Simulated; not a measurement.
# Formation energy of Sb_O in CaO

Sb on an O site (Sb_O) in CaO (Fm3̄m), in a supercell of 54 atoms, by r²SCAN. Formation energies are given with chemical potentials of the pure elements. For O that is the O-rich limit. Other conditions shift all charge states alike, by an amount that depends on the compounds of Sb too. Each straight piece belongs to one charge state, whose charge is the slope; dots mark the transition levels.

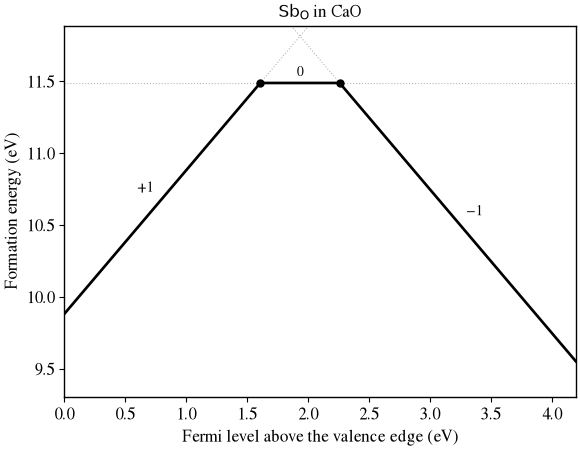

As the Fermi level rises through the gap, the lowest state goes +1 → 0 → −1. The transition levels are ε(+1/0) = 1.61 eV and ε(0/−1) = 2.26 eV above the valence edge.

Charge states from +1 to −1 were run. The corrections for finite cell size reach 0.60 eV. The gap is 4.20 eV in r²SCAN, as a rule still less than the measured one. The chemical potential of Sb is that of the pure element; where a compound with the host's elements holds it more firmly, the true limit is lower, which raises all these energies alike and leaves the levels alone.

Values given without a source come from calculations.

Measured cost of this study's runs, whether or not they are used above, all on 4 threads of Arm Neoverse V2, shared host:

| run | level | formula | atoms | charge | k-mesh | cutoff | runs | wall time |
| --- | --- | --- | --- | --- | --- | --- | --- | --- |
| relaxation of atoms | r2SCAN | Ca27SbO26 | 54 | -1 | 1×1×1 | 500 eV | 1 | 1.9 min |
| relaxation of atoms | r2SCAN, spin-polarised | Ca27SbO26 | 54 | 0 | 1×1×1 | 500 eV | 1 | 10 min |
| relaxation of atoms | r2SCAN | Ca27SbO26 | 54 | +1 | 1×1×1 | 500 eV | 1 | 4.6 min |
| relaxation of atoms | r2SCAN, spin-polarised | Ca27SbO26 | 54 | +1 | 1×1×1 | 500 eV | 1 | 7.5 min |
| SCF and bands | r2SCAN | CaO | 2 | 0 | 3×3×3 | 500 eV | 1 | 1.1 s |
| SCF, from a saved state | r2SCAN | Ca27SbO26 | 54 | -1 | 2×2×2 | 500 eV | 1 | 1.9 min |
| SCF, from a saved state | r2SCAN, spin-polarised | Ca27SbO26 | 54 | 0 | 2×2×2 | 500 eV | 3 | 7.5 to 49 min each |
| SCF and fields at the nuclei, from a saved state | r2SCAN, spin-polarised | Ca27SbO26 | 54 | 0 | 2×2×2 | 500 eV | 1 | 4.6 min |
| SCF, from a saved state | r2SCAN | Ca27SbO26 | 54 | +1 | 2×2×2 | 500 eV | 1 | 97 s |
| SCF and fields at the nuclei, from a saved state | r2SCAN, spin-polarised | Ca27SbO26 | 54 | +1 | 2×2×2 | 500 eV | 1 | 5.4 min |
| SCF and bands | r2SCAN | CaO | 2 | 0 | 6×6×6 | 500 eV | 1 | 1.3 s |
| place-levels (post-processing) | r2SCAN | Ca27SbO26 | 54 | 0 | – | – | 1 | 0.43 s |

Each time is that of one step. Some steps read the files of earlier runs, which need not all be listed here.
